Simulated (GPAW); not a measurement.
Two runs for the O K edge of atom 1 in Li2O (Fm-3m). Run A: GPAW, PBE, full core hole (charged cell), 24-atom cell with 6.5 Å between holes, 4×4×4 k points, dipole transitions, Gaussian full width 0.9 eV up to 4 eV, rising linearly to 3.5 eV at 25 eV. Run B has a fault in its input.

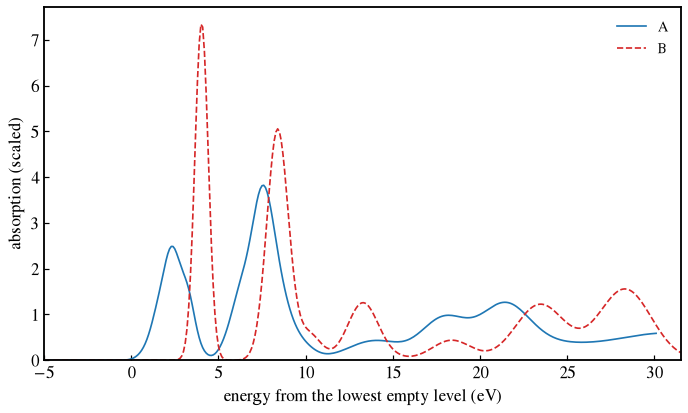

Energy from the lowest empty level; intensity scaled to a mean of 1 over the first 20 eV.

Q: What went wrong in run B?

The spectrum is summed over the zone centre alone. The scaled spectrum changes by 119 % r.m.s. A shift of +1.2 eV leaves 78 %. Another feature, at 4.0 eV (7.34), becomes the highest below 16 eV; the one at 7.6 eV (3.82) is now at 8.4 eV (5.06). Other settings could leave a like mark; this is the one that was changed.

Wall times of the underlying runs (GPAW, PBE, Li2O, cutoff 500 eV), all on 4 MPI ranks of Arm Neoverse V2, shared host:

| run | atoms | k-mesh | spectrum's k-mesh | empty bands | core hole | wall time |
| --- | --- | --- | --- | --- | --- | --- |
| SCF | 3 | 9×9×9 | – | – | – | 3.2 s |
| core-level spectrum | 24 | 4×4×4 | 4×4×4 | 119 | FCH | 61 s |
| core-level spectrum (altered settings) | 24 | 4×4×4 | 1×1×1 | 119 | FCH | 26 s |

[Hosts, paths, dates, database ids (printed as entryN), source tags and the programs' standing remarks are cut or masked in the printed files.]

[Lists of maxima count a maximum above −3 eV only where it reaches 4 % of the highest in the window and stands out from its surroundings by 2 % of it (1.5 % where it reaches 55 %); shoulders and weaker maxima are passed over, and of the rest the first, up to two pre-edge ones and the few strongest are named.]
